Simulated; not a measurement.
# Single-point calculation, with input and output: AlNH$_{6}$ (charge +4)

The run: single-point calculation of AlNH$_{6}$ (Al(NH3)H3), charge +4. Method and program: RKS B97M-V/STO-3G.

Some settings of this run were made unusual or wrong on purpose. The geometry comes from this level: r2SCAN-D4/def2-TZVP.

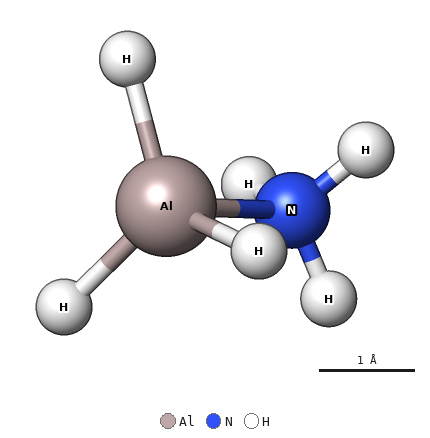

Fig. 1: The structure as given in the input (ball-and-stick view, seen at a tilt). Sticks mark near contacts.

Input:
```yaml
crystal:
  periodic: [false, false, false]
  atoms:
    - {symbol: Al, position_ang: [-0.002602, 0.004063, -1.069536]}
    - {symbol: N, position_ang: [0.002335, -0.003825, 0.988765]}
    - {symbol: H, position_ang: [-0.943527, 0.022856, 1.359307]}
    - {symbol: H, position_ang: [0.500961, 0.800752, 1.358488]}
    - {symbol: H, position_ang: [0.452398, -0.839146, 1.352565]}
    - {symbol: H, position_ang: [1.577001, -0.030520, -1.333603]}
    - {symbol: H, position_ang: [-0.762406, 1.391401, -1.322647]}
    - {symbol: H, position_ang: [-0.824151, -1.345572, -1.333339]}
basis:
  gaussian: {orbitals: STO-3G}
total_charge: 4
hamiltonian: {xc: {name: B97M-V}}
scf: {lower_state_search: off}
output: {forces: true}
```

Machine: 4 threads of Arm Neoverse V1, 95 GiB of memory available, shared host.

Launch command:
```bash
dft run in.yaml --threads 4 --pin off --events-out ev --progress --plain --max-ram 3916MiB
```

Output:
```
Functional definition: B97M-V
  name "B97M-V"
  cite "Mardirossian & Head-Gordon, J. Chem. Phys. 142, 074111 (2015) doi:10.1063/1.4907719"
  cite "Becke, J. Chem. Phys. 107, 8554 (1997) doi:10.1063/1.475007"
  cite "Vydrov & Van Voorhis, J. Chem. Phys. 133, 244103 (2010) doi:10.1063/1.3521275"
  # Of w^i u^j: cxij and so on, Table III.
  parameter cx00 = 1.000
  parameter cx01 = 1.308
  parameter cx02 = 1.901
  parameter cx10 = 0.416
  parameter cx11 = 3.070
  parameter css00 = 1.000
  parameter css02 = -1.855
  parameter css10 = -5.668
  parameter css32 = -20.497
  parameter css42 = -20.364
  parameter cos00 = 1.000
  parameter cos01 = 1.573
  parameter cos03 = -6.298
  parameter cos10 = 2.535
  parameter cos32 = -6.427
  parameter b = 6.0
  parameter c = 0.01
  gx(w, u) = cx00 + cx01*u + cx02*u^2 + (cx10 + cx11*u)*w
  gss(w, u) = css00 + css02*u^2 + css10*w + (css32*w^3 + css42*w^4)*u^2
  gos(w, u) = cos00 + cos01*u + cos03*u^3 + cos10*w + cos32*w^3*u^2
  exchange = spin_sum(e_x_unif_s*gx(b97_w, b97_u_x))
  correlation = spin_sum(e_c_pw_mod_same_spin*gss(b97_w, b97_u_same))
      + integral(e_c_pw_mod_opposite_spin*gos(b97_w_opposite, b97_u_opposite)) + vv10(b, c)
these checks for a lower state are left out or cut short: stability, starts, cluster_reference, orbital_swaps, neighbouring_geometries, increment
234 factors; integrals over basis functions are off by at most 1.7e-4 eV
mean field evaluation 1: about -7980.8944 eV, gradient 7.2e1 eV
mean field evaluation 2: about -7777.0105 eV, gradient 1.3e2 eV
mean field evaluation 4: about -7949.1317 eV, gradient 8.3e1 eV
mean field evaluation 8: about -7996.9122 eV, gradient 3.2e1 eV
mean field evaluation 16: about -8003.4396 eV, gradient 4.4e-1 eV
mean field -8003.44057449 eV, -294.1210161858 hartree, gradient 2.6e-6 eV, S^2 0.000000; 0 other end points of the search recorded, 0 dependent functions left out
the calculation of the forces begins
reference -8003.44060577 eV, -294.1210173351 hartree; 11, 11 occupied and 9, 9 virtual orbitals, 234 factors
Total energy: -8003.44060577 eV, -294.1210173351 hartree
Atom 0 at    -0.002602     0.004063    -1.069536 Å, force    -1.534500     0.027710     1.594648 eV/Å
Atom 1 at     0.002335    -0.003825     0.988765 Å, force     2.823033    -0.054364    -1.662456 eV/Å
Atom 2 at    -0.943527     0.022856     1.359307 Å, force    -5.365396     0.157791     0.788022 eV/Å
Atom 3 at     0.500961     0.800752     1.358488 Å, force     2.398124     3.265288     1.846120 eV/Å
Atom 4 at     0.452398    -0.839146     1.352565 Å, force     2.208819    -3.425264     1.812790 eV/Å
Atom 5 at     1.577001    -0.030520    -1.333603 Å, force     6.295358    -0.141400    -0.174634 eV/Å
Atom 6 at    -0.762406     1.391401    -1.322647 Å, force    -3.327499     3.854514    -2.087655 eV/Å
Atom 7 at    -0.824151    -1.345572    -1.333339 Å, force    -3.497939    -3.684275    -2.116834 eV/Å
Dipole moment:     0.183112    -0.000523    -0.945679 e Å
Checks for a lower state left out: stability, starts, cluster_reference, orbital_swaps, neighbouring_geometries, increment
```

Outcome:

```tsv
quantity	value
outcome	converged
total energy	−8003.4406 eV
largest force (length of the vector)	6.299 eV/Å
wall time	1.2 s (CPU time 4.2 s)
peak memory	0.12 GiB
```

What went wrong:

A setting was made wrong on purpose: charge. The program still converged, but the numbers can't be taken as results for the intended system.
